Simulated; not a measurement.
# The crystal structure of WC

WC in the tetragonal space group P4/nmm, a = 3.043 Å and c = 4.435 Å. This is the relaxed structure, by PBEsol.

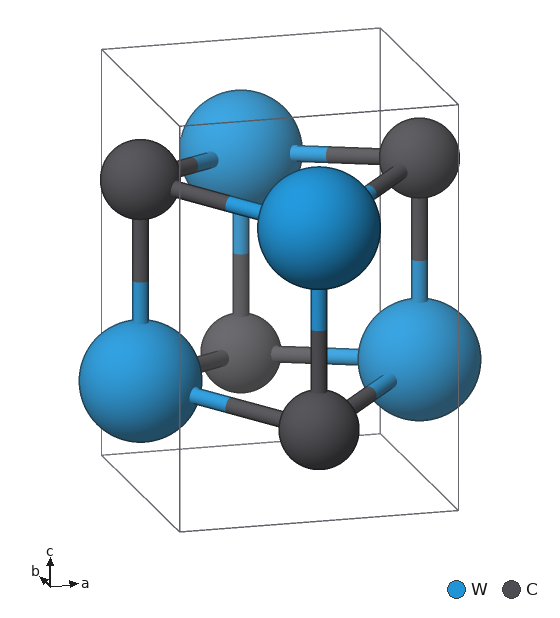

An atom on a face belongs half to this cell, one on an edge a quarter and one at a corner an eighth, since the neighbouring cells share it. That gives:

| element | place | drawn | share of each | atoms |
| --- | --- | --- | --- | --- |
| W | on a face | 4 | 1/2 | 2 |
| C | on a face | 4 | 1/2 | 2 |

So the cell holds 2 W and 2 C, which is two formula units of WC.

Its volume is 41.07 Å³ and the atoms in it weigh 391.70 u, so the density is 391.70 × 1.6605 / 41.07 = 15.84 g/cm³.

The run says nothing on whether this crystal structure is the stable one.

The run (cell relaxation, PBEsol, WC, 8 atoms, k-mesh 10×10×10, cutoff 420 eV) took 2.8 min on 4 threads of Arm Neoverse V1, shared host.
